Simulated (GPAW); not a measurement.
```
CELL_PARAMETERS angstrom
2.87724 1.66118 -2.34926
0.00000 3.32235 2.34926
2.87724 -1.66118 2.34926
ATOMIC_POSITIONS crystal
Al 0.00000 0.50000 0.00000
Al 0.00000 0.00000 0.50000
Al 0.50000 0.00000 0.00000
Al 0.50000 0.50000 0.50000
N 0.00000 0.00000 0.00000
N 0.00000 0.50000 0.50000
N 0.50000 0.50000 0.00000
N 0.50000 0.00000 0.50000
```

Space group Fm-3m; a structure from a database of computed crystals, not necessarily the ambient phase.

Theory: Kohn-Sham DFT of a periodic cell, PBE, GPAW PAW data sets (gpaw-data 1.2.1) in GPAW 26.7.0.

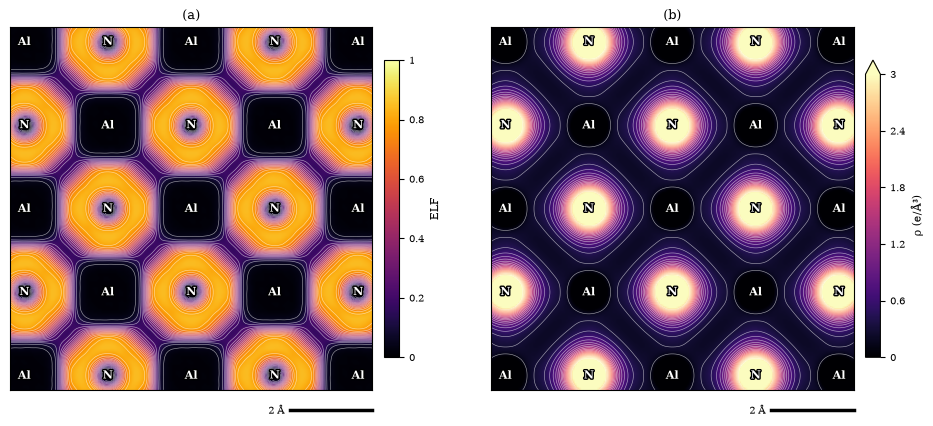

AlN. (a) ELF; (b) valence charge density (pseudo) on the (010) plane of the conventional cell.

The density is the valence pseudo-density of a PAW calculation; it isn't the true density close to the nuclei.

### Interpret the plot.

The plane passes through Al and N nuclei. Al–N (2.03 Å): the density is about 0.52 e/Å³ at the midpoint; the ELF peaks at about 0.85 in the valence shell of N, 0.7 Å from its nucleus, and is about 0.65 at the midpoint. Between the atoms the lowest density in this plane is 0.21 e/Å³.

Run time: the PBE single point behind this (2 atoms in its input) took 10 s (wall time) on one thread of AMD EPYC 7R43 (Zen 3). The host was shared, so the time is rough.
